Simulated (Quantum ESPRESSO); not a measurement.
# The band structure of MoTe₂

A single layer of MoTe₂ with a hexagonal cell, 3.7 Å from its lowest to its highest nuclei, with a = 3.518 Å in the plane. The plot shows bands computed with PBE in Quantum ESPRESSO (a plane-wave cutoff of 544 eV and 12 × 12 × 1 k-points). Dots are the computed points. Zero is the top of the valence band.

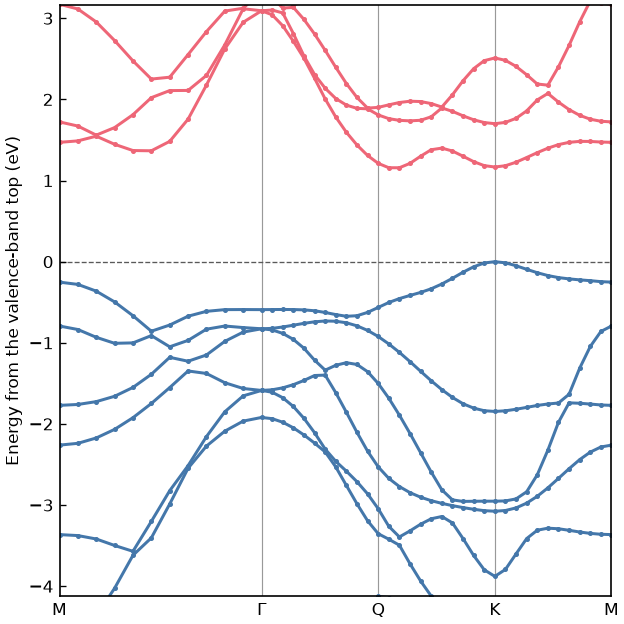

## Questions

1. Where on the path does the valence band peak?
2. Where does the lowest empty state lie?
3. Is the gap on this path direct, and how large is it?

## Answers

1. At K.
2. Between Q and K (about 9 % of the way from Q). Another minimum, at K, lies only 9 meV higher.
3. It is indirect, but only by 9 meV: 1.16 eV.

Gaps from PBE tend to fall short of measured ones, often by a third or more. Spin–orbit coupling is left out.

Measured cost of this study's runs, whether or not they are used above (Quantum ESPRESSO's pw.x, PBE, Te2Mo, 3 atoms, cutoff 544.2 eV), all on 4 MPI ranks of Intel Xeon Platinum 8375C at 2.90GHz (Ice Lake), shared host:

| run | k-mesh | wall time |
| --- | --- | --- |
| SCF | 12×12×1 | 43 s |
| bands at fixed density | – | 30 s |

Each time is that of one step. Some steps read the files of earlier runs, which need not all be listed here.

[This study's Quantum ESPRESSO runs used version 7.5.]
